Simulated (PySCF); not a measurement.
Energy and gradient calculation of AsP3O3

The run: energy and gradient calculation of AsP3O3 (AsP3OOO nortricyclane). Method and program: PBE0/def2-SVP, RKS (PySCF 2.14.0).

The geometry comes from this level: GFN2-xTB. Figures and captions count atoms from 1; the log counts them from 0 in places.

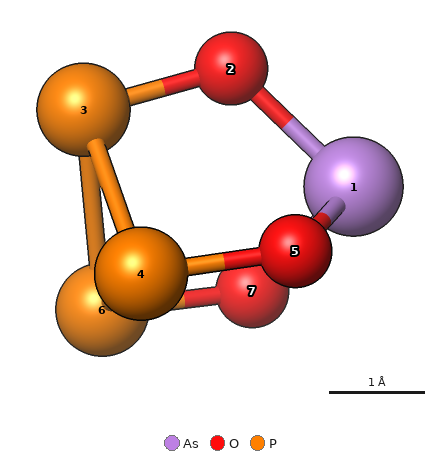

The structure (ball-and-stick view, seen at a tilt; atoms are numbered from 1 in the order of the input). Bond lengths as drawn: As–O 1.79 Å, O–P 1.65 Å and P–P 2.28 Å.

**Input (run.py)**
```python
import pyscf.grad
from pyscf import gto, dft

mol = gto.M(
    atom=[
    ('As', (1.039480, 1.184380, -0.182190)),
    ('O', (0.068700, 0.458180, -1.498470)),
    ('P', (-0.979950, -0.775670, -1.162650)),
    ('P', (-1.408160, -0.073150, 0.962060)),
    ('O', (-0.408000, 1.240720, 0.868390)),
    ('P', (0.249450, -1.587730, 0.575300)),
    ('O', (1.438480, -0.446730, 0.437560)),
],
    max_memory=1860,
    spin=0,
    basis='def2-svp',
    charge=0,
    verbose=4,
)

myscf = dft.RKS(mol)
myscf.xc = 'pbe0'
myscf.conv_tol = 1e-10
myscf.grids.level = 5
myscf.kernel()
if not myscf.converged:
    myscf = myscf.newton().run(myscf.mo_coeff, myscf.mo_occ)

energy = myscf.e_tot
print('E(%s) = %.9f' % ('PBE0', energy))
grad = myscf.Gradients().kernel()
myscf.analyze()
```

Run on 1 thread of Intel Xeon @ 2.70GHz, 189 GiB of memory available, shared host.

Command:
```bash
OMP_NUM_THREADS=1 python run.py
```

**Log**
```
PySCF version 2.14.0

[INPUT] num. atoms = 7
[INPUT] num. electrons = 102
[INPUT] charge = 0
[INPUT] spin (= nelec alpha-beta = 2S) = 0
[INPUT] symmetry False subgroup None
[INPUT] Mole.unit = angstrom
[INPUT] Symbol           X                Y                Z      unit          X                Y                Z       unit  Magmom
[INPUT]  1 As     1.039480000000   1.184380000000  -0.182190000000 AA    1.964332511963   2.238153827412  -0.344289202635 Bohr   0.0
[INPUT]  2 O      0.068700000000   0.458180000000  -1.498470000000 AA    0.129824184758   0.865834715753  -2.831697905877 Bohr   0.0
[INPUT]  3 P     -0.979950000000  -0.775670000000  -1.162650000000 AA   -1.851837115768  -1.465803863041  -2.197090078726 Bohr   0.0
[INPUT]  4 P     -1.408160000000  -0.073150000000   0.962060000000 AA   -2.661036739568  -0.138233466012   1.818029915399 Bohr   0.0
[INPUT]  5 O     -0.408000000000   1.240720000000   0.868390000000 AA   -0.771008258823   2.344620997270   1.641019269311 Bohr   0.0
[INPUT]  6 P      0.249450000000  -1.587730000000   0.575300000000 AA    0.471392181773  -3.000374859756   1.087159439462 Bohr   0.0
[INPUT]  7 O      1.438480000000  -0.446730000000   0.437560000000 AA    2.718333235664  -0.844197351627   0.826868563065 Bohr   0.0

nuclear repulsion = 940.408128266883
number of shells = 54
number of NR pGTOs = 254
number of NR cGTOs = 128
basis = def2-svp
ecp = {}

******** <class 'pyscf.dft.rks.RKS'> ********
method = RKS
initial guess = minao
damping factor = 0
level_shift factor = 0
DIIS = <class 'pyscf.scf.diis.CDIIS'>
diis_start_cycle = 1
diis_space = 8
diis_damp = 0
SCF conv_tol = 1e-10
SCF conv_tol_grad = None
SCF max_cycles = 50
direct_scf = True
direct_scf_tol = 1e-13
XC library pyscf.dft.libxc version 7.0.0
    S. Lehtola, C. Steigemann, M. J.T. Oliveira, and M. A.L. Marques.,  SoftwareX 7, 1–5 (2018)
XC functionals = pbe0
radial grids:
    Treutler-Ahlrichs [JCP 102, 346 (1995); DOI:10.1063/1.469408] (M4) radial grids

becke partition: Becke, JCP 88, 2547 (1988); DOI:10.1063/1.454033
pruning grids: <function nwchem_prune>
grids dens level: 5
symmetrized grids: False
atomic radii adjust function: <function treutler_atomic_radii_adjust>
small_rho_cutoff = 0
Set gradient conv threshold to 1e-05
Initial guess from minao.
tot grids = 304440
init E= -3484.564679102
  HOMO = -0.261239351708706  LUMO = -0.113841991792918  gap/eV = 4.01089
cycle= 1 E= -3483.82177574613  delta_E= 0.743  |g|= 1.08  |ddm|= 3.64
  HOMO = -0.219829845692968  LUMO = -0.0284085956803493  gap/eV = 5.20884
cycle= 2 E= -3483.16501560837  delta_E= 0.657  |g|= 2.09  |ddm|= 2.28
  HOMO = -0.255778346792117  LUMO = -0.0525166715160407  gap/eV = 5.53103
cycle= 3 E= -3484.03488305552  delta_E= -0.87  |g|= 0.171  |ddm|= 1.61
  HOMO = -0.263104362291955  LUMO = -0.0566816160031638  gap/eV = 5.61705
cycle= 4 E= -3484.04185169866  delta_E= -0.00697  |g|= 0.0838  |ddm|= 0.336
  HOMO = -0.25909482250052  LUMO = -0.0517125938775393  gap/eV = 5.64316
cycle= 5 E= -3484.04358474784  delta_E= -0.00173  |g|= 0.0126  |ddm|= 0.106
  HOMO = -0.260118997976013  LUMO = -0.0527034276523701  gap/eV = 5.64407
cycle= 6 E= -3484.04361840901  delta_E= -3.37e-05  |g|= 0.00175  |ddm|= 0.0141
  HOMO = -0.259839830420064  LUMO = -0.0524044813156195  gap/eV = 5.64460
cycle= 7 E= -3484.04361936461  delta_E= -9.56e-07  |g|= 0.000726  |ddm|= 0.00356
  HOMO = -0.25991228836614  LUMO = -0.0524881419351932  gap/eV = 5.64430
cycle= 8 E= -3484.04361949806  delta_E= -1.33e-07  |g|= 0.0003  |ddm|= 0.00103
  HOMO = -0.259919266419356  LUMO = -0.0524886683387971  gap/eV = 5.64447
cycle= 9 E= -3484.04361951296  delta_E= -1.49e-08  |g|= 0.000172  |ddm|= 0.000401
  HOMO = -0.259915002666881  LUMO = -0.0524835601910651  gap/eV = 5.64450
cycle= 10 E= -3484.04361951985  delta_E= -6.88e-09  |g|= 1.75e-05  |ddm|= 0.000175
  HOMO = -0.259915044593847  LUMO = -0.0524830639550591  gap/eV = 5.64451
cycle= 11 E= -3484.0436195199  delta_E= -5.73e-11  |g|= 8.45e-06  |ddm|= 3.3e-05
  HOMO = -0.259914644335109  LUMO = -0.052483071295248  gap/eV = 5.64450
```

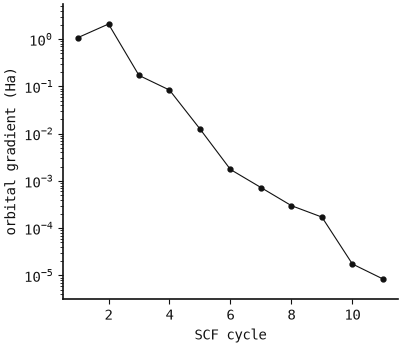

Convergence of the self-consistent field: orbital gradient against the SCF cycle. The residual falls almost steadily, with no more than small rises.

```
Extra cycle  E= -3484.04361951987  delta_E= 3.09e-11  |g|= 1.48e-05  |ddm|= 1.8e-05
converged SCF energy = -3484.04361951987
E(PBE0) = -3484.043619520

******** <class 'pyscf.grad.rks.Gradients'> for <class 'pyscf.dft.rks.RKS'> ********
unit = Eh/Bohr
grid_response = False
--------------- RKS gradients ---------------
         x                y                z
0 As     0.0047814406     0.0056144230    -0.0008903254
1 O    -0.0036810352    -0.0078363448     0.0150098010
2 P     0.0049923766     0.0056227644    -0.0006854170
3 P     0.0050003221     0.0054676536    -0.0009827353
4 O     0.0009993179    -0.0153580297    -0.0078839101
5 P     0.0047970646     0.0057048036    -0.0009103929
6 O    -0.0168869010     0.0007789413    -0.0036576343
----------------------------------------------
**** SCF Summaries ****
Total Energy =                       -3484.043619519873573
Nuclear Repulsion Energy =             940.408128266882841
One-electron Energy =                -6714.756068530408811
Two-electron Energy =                 2290.304320743652170
Two-electron Coulomb Energy =         2468.190927355065014
DFT Exchange-Correlation Energy =     -177.886606611412617
HOMO-LUMO gap [eV] =                     5.644500606723480
**** MO energy ****
MO #1   energy= -426.272358332839  occ= 2
MO #2   energy= -77.2477827217046  occ= 2
MO #3   energy= -77.2477811141577  occ= 2
MO #4   energy= -77.2477714444559  occ= 2
MO #5   energy= -54.0467691193424  occ= 2
MO #6   energy= -48.3080410189684  occ= 2
MO #7   energy= -48.3080401989735  occ= 2
MO #8   energy= -48.3064174325929  occ= 2
MO #9   energy= -19.2564080232482  occ= 2
MO #10  energy= -19.2563994490082  occ= 2
MO #11  energy= -19.2563648550218  occ= 2
MO #12  energy= -7.15667591839646  occ= 2
MO #13  energy= -6.65903613051166  occ= 2
MO #14  energy= -6.65901337896343  occ= 2
MO #15  energy= -6.65901141548628  occ= 2
MO #16  energy= -5.19964661009498  occ= 2
MO #17  energy= -5.1996459736737   occ= 2
MO #18  energy= -5.1941461164734   occ= 2
MO #19  energy= -4.80030172920129  occ= 2
MO #20  energy= -4.80025744756887  occ= 2
MO #21  energy= -4.80025445978173  occ= 2
MO #22  energy= -4.79561686200281  occ= 2
MO #23  energy= -4.79556369230878  occ= 2
MO #24  energy= -4.79556258364363  occ= 2
MO #25  energy= -4.79548079941262  occ= 2
MO #26  energy= -4.7954204048076   occ= 2
MO #27  energy= -4.79541886614888  occ= 2
MO #28  energy= -1.76258177056014  occ= 2
MO #29  energy= -1.76257960887357  occ= 2
MO #30  energy= -1.75808262694668  occ= 2
MO #31  energy= -1.75807967263097  occ= 2
MO #32  energy= -1.75527865995315  occ= 2
MO #33  energy= -1.10209041089034  occ= 2
MO #34  energy= -1.02909110765942  occ= 2
MO #35  energy= -1.02905176786404  occ= 2
MO #36  energy= -0.760535057366556 occ= 2
MO #37  energy= -0.643754078425727 occ= 2
MO #38  energy= -0.602086573679934 occ= 2
MO #39  energy= -0.602041387960565 occ= 2
MO #40  energy= -0.481516741937444 occ= 2
MO #41  energy= -0.481496165132515 occ= 2
MO #42  energy= -0.476059531934888 occ= 2
MO #43  energy= -0.391457852053918 occ= 2
MO #44  energy= -0.391437831076992 occ= 2
MO #45  energy= -0.382159554356478 occ= 2
MO #46  energy= -0.375718532906116 occ= 2
MO #47  energy= -0.375705791523336 occ= 2
MO #48  energy= -0.36485075244923  occ= 2
MO #49  energy= -0.300727849154287 occ= 2
MO #50  energy= -0.259936927382247 occ= 2
MO #51  energy= -0.259914644335109 occ= 2
MO #52  energy= -0.052483071295248 occ= 0
MO #53  energy= -0.0305248436183487 occ= 0
MO #54  energy= -0.0304963225488292 occ= 0
MO #55  energy= -0.0161832686411874 occ= 0
MO #56  energy= 0.0103436572145129 occ= 0
MO #57  energy= 0.0103546851610392 occ= 0
MO #58  energy= 0.0980226571526363 occ= 0
MO #59  energy= 0.0980560371066765 occ= 0
MO #60  energy= 0.105350463080154  occ= 0
MO #61  energy= 0.218064666295493  occ= 0
MO #62  energy= 0.283131488656022  occ= 0
MO #63  energy= 0.329123660713422  occ= 0
MO #64  energy= 0.329143143598504  occ= 0
MO #65  energy= 0.332772478129812  occ= 0
MO #66  energy= 0.362641077591534  occ= 0
MO #67  energy= 0.391882624710864  occ= 0
MO #68  energy= 0.391912583179545  occ= 0
MO #69  energy= 0.402877032214036  occ= 0
MO #70  energy= 0.454845538323342  occ= 0
MO #71  energy= 0.454849149262502  occ= 0
MO #72  energy= 0.478658749991345  occ= 0
MO #73  energy= 0.478676925190868  occ= 0
MO #74  energy= 0.500294303892003  occ= 0
MO #75  energy= 0.500307725080508  occ= 0
MO #76  energy= 0.54091147693739   occ= 0
MO #77  energy= 0.540912678731377  occ= 0
MO #78  energy= 0.558747667798291  occ= 0
MO #79  energy= 0.590844149025436  occ= 0
MO #80  energy= 0.590851468366162  occ= 0
MO #81  energy= 0.593296474730306  occ= 0
MO #82  energy= 0.652379206634446  occ= 0
MO #83  energy= 0.670192488388374  occ= 0
MO #84  energy= 0.685257488811831  occ= 0
MO #85  energy= 0.6852836325755    occ= 0
MO #86  energy= 0.715763302220708  occ= 0
MO #87  energy= 0.715811702953285  occ= 0
MO #88  energy= 0.786990670264065  occ= 0
MO #89  energy= 0.787025921748462  occ= 0
MO #90  energy= 0.834263916405031  occ= 0
MO #91  energy= 0.891662461790067  occ= 0
MO #92  energy= 0.891702581361243  occ= 0
MO #93  energy= 0.950227064561516  occ= 0
MO #94  energy= 1.01707044388029   occ= 0
MO #95  energy= 1.06063536260574   occ= 0
MO #96  energy= 1.06065750982071   occ= 0
MO #97  energy= 1.09001435110135   occ= 0
MO #98  energy= 1.09002969920639   occ= 0
MO #99  energy= 1.09105831388372   occ= 0
MO #100 energy= 1.13536922733732   occ= 0
MO #101 energy= 1.18858958840726   occ= 0
MO #102 energy= 1.18861760927401   occ= 0
MO #103 energy= 1.31989491684407   occ= 0
MO #104 energy= 1.31992246158599   occ= 0
MO #105 energy= 1.3450717590554    occ= 0
MO #106 energy= 1.52298534355385   occ= 0
MO #107 energy= 1.56091090636623   occ= 0
MO #108 energy= 1.56098858464019   occ= 0
MO #109 energy= 2.56569855196294   occ= 0
MO #110 energy= 2.56849828583281   occ= 0
MO #111 energy= 2.56861621442086   occ= 0
MO #112 energy= 2.61325100472299   occ= 0
MO #113 energy= 2.62313816573358   occ= 0
MO #114 energy= 2.62316961962608   occ= 0
MO #115 energy= 2.62886516504084   occ= 0
MO #116 energy= 2.62886901843978   occ= 0
MO #117 energy= 2.67818035556371   occ= 0
MO #118 energy= 2.78277804149392   occ= 0
MO #119 energy= 2.78304907448776   occ= 0
MO #120 energy= 2.79466647828265   occ= 0
MO #121 energy= 2.93389574950925   occ= 0
MO #122 energy= 2.93398004215746   occ= 0
MO #123 energy= 2.97802243233034   occ= 0
MO #124 energy= 3.05320001324649   occ= 0
MO #125 energy= 3.05358699118147   occ= 0
MO #126 energy= 3.09888795661045   occ= 0
MO #127 energy= 3.09896485811606   occ= 0
MO #128 energy= 3.14323432920268   occ= 0
 ** Mulliken pop on meta-lowdin orthogonal AOs  **
 ** Mulliken pop  **
pop of  0 As 1s           2.00000
pop of  0 As 2s           1.99997
pop of  0 As 3s           1.99954
pop of  0 As 4s           1.66686
pop of  0 As 5s           0.00652
pop of  0 As 2px          1.99999
pop of  0 As 2py          1.99999
pop of  0 As 2pz          1.99999
pop of  0 As 3px          1.99986
pop of  0 As 3py          1.99986
pop of  0 As 3pz          1.99984
pop of  0 As 4px          0.76354
pop of  0 As 4py          0.82507
pop of  0 As 4pz          0.56301
pop of  0 As 5px          0.01170
pop of  0 As 5py          0.01040
pop of  0 As 5pz          0.01589
pop of  0 As 3dxy         1.99982
pop of  0 As 3dyz         1.99982
pop of  0 As 3dz^2        1.99985
pop of  0 As 3dxz         1.99977
pop of  0 As 3dx2-y2      1.99979
pop of  0 As 4dxy         0.01027
pop of  0 As 4dyz         0.00905
pop of  0 As 4dz^2        0.01094
pop of  0 As 4dxz         0.00782
pop of  0 As 4dx2-y2      0.00750
pop of  0 As 5dxy         0.00055
pop of  0 As 5dyz         0.00078
pop of  0 As 5dz^2        0.00063
pop of  0 As 5dxz         0.00127
pop of  0 As 5dx2-y2      0.00080
pop of  1 O 1s            1.99994
pop of  1 O 2s            1.69283
pop of  1 O 3s            0.00264
pop of  1 O 2px           1.62315
pop of  1 O 2py           1.61456
pop of  1 O 2pz           1.72831
pop of  1 O 3px           0.00267
pop of  1 O 3py           0.00282
pop of  1 O 3pz           0.00383
pop of  1 O 3dxy          0.00129
pop of  1 O 3dyz          0.00142
pop of  1 O 3dz^2         0.00154
pop of  1 O 3dxz          0.00143
pop of  1 O 3dx2-y2       0.00044
pop of  2 P 1s            1.99998
pop of  2 P 2s            1.99764
pop of  2 P 3s            1.70966
pop of  2 P 4s            0.00452
pop of  2 P 2px           1.99984
pop of  2 P 2py           1.99983
pop of  2 P 2pz           1.99984
pop of  2 P 3px           1.00398
pop of  2 P 3py           0.88568
pop of  2 P 3pz           1.01425
pop of  2 P 4px           0.00430
pop of  2 P 4py           0.00620
pop of  2 P 4pz           0.00431
pop of  2 P 3dxy          0.01036
pop of  2 P 3dyz          0.01041
pop of  2 P 3dz^2         0.01394
pop of  2 P 3dxz          0.01263
pop of  2 P 3dx2-y2       0.00886
pop of  3 P 1s            1.99998
pop of  3 P 2s            1.99764
pop of  3 P 3s            1.70971
pop of  3 P 4s            0.00452
pop of  3 P 2px           1.99984
pop of  3 P 2py           1.99980
pop of  3 P 2pz           1.99986
pop of  3 P 3px           1.10069
pop of  3 P 3py           0.68796
pop of  3 P 3pz           1.11531
pop of  3 P 4px           0.00278
pop of  3 P 4py           0.00946
pop of  3 P 4pz           0.00256
pop of  3 P 3dxy          0.01522
pop of  3 P 3dyz          0.01069
pop of  3 P 3dz^2         0.01255
pop of  3 P 3dxz          0.00931
pop of  3 P 3dx2-y2       0.00842
pop of  4 O 1s            1.99994
pop of  4 O 2s            1.69285
pop of  4 O 3s            0.00264
pop of  4 O 2px           1.54478
pop of  4 O 2py           1.66870
pop of  4 O 2pz           1.75251
pop of  4 O 3px           0.00212
pop of  4 O 3py           0.00371
pop of  4 O 3pz           0.00348
pop of  4 O 3dxy          0.00169
pop of  4 O 3dyz          0.00111
pop of  4 O 3dz^2         0.00105
pop of  4 O 3dxz          0.00102
pop of  4 O 3dx2-y2       0.00125
pop of  5 P 1s            1.99998
pop of  5 P 2s            1.99764
pop of  5 P 3s            1.70962
pop of  5 P 4s            0.00452
pop of  5 P 2px           1.99980
pop of  5 P 2py           1.99984
pop of  5 P 2pz           1.99986
pop of  5 P 3px           0.69983
pop of  5 P 3py           1.09853
pop of  5 P 3pz           1.10547
pop of  5 P 4px           0.00932
pop of  5 P 4py           0.00284
pop of  5 P 4pz           0.00266
pop of  5 P 3dxy          0.01548
pop of  5 P 3dyz          0.00890
pop of  5 P 3dz^2         0.00877
pop of  5 P 3dxz          0.01372
pop of  5 P 3dx2-y2       0.00935
pop of  6 O 1s            1.99994
pop of  6 O 2s            1.69292
pop of  6 O 3s            0.00264
pop of  6 O 2px           1.70497
pop of  6 O 2py           1.46570
pop of  6 O 2pz           1.79530
pop of  6 O 3px           0.00404
pop of  6 O 3py           0.00166
pop of  6 O 3pz           0.00361
pop of  6 O 3dxy          0.00210
pop of  6 O 3dyz          0.00054
pop of  6 O 3dz^2         0.00103
pop of  6 O 3dxz          0.00113
pop of  6 O 3dx2-y2       0.00134
 ** Mulliken atomic charges  **
charge of    0As =      1.08932
charge of    1O =     -0.67686
charge of    2P =      0.31376
charge of    3P =      0.31368
charge of    4O =     -0.67686
charge of    5P =      0.31386
charge of    6O =     -0.67690
Dipole moment(X, Y, Z, Debye):  0.50441,  0.57499, -0.08878
```

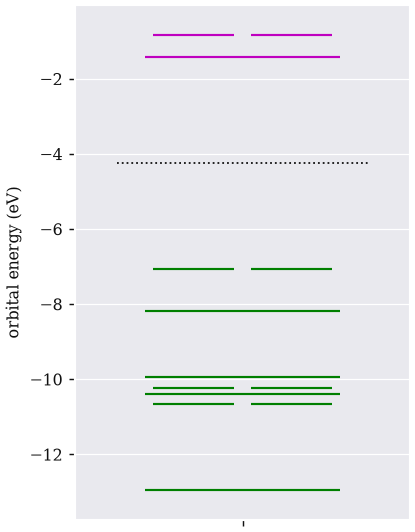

Orbital energies near the frontier; the dotted line parts filled from empty levels, and levels within 0.02 eV of each other stand side by side. Highest filled −7.07 eV, lowest empty −1.43 eV, 5.64 eV apart.

**Results in brief**

| quantity | value |
| --- | --- |
| outcome | converged |
| total energy | −3484.043620 hartree |
| basis functions | 128 |
| largest force | 0.891 eV/Å |
| HOMO | −7.07 eV |
| LUMO | −1.43 eV |
| dipole moment | 0.77 D |
| wall time | 82 s |
| peak memory | 1.4 GiB |
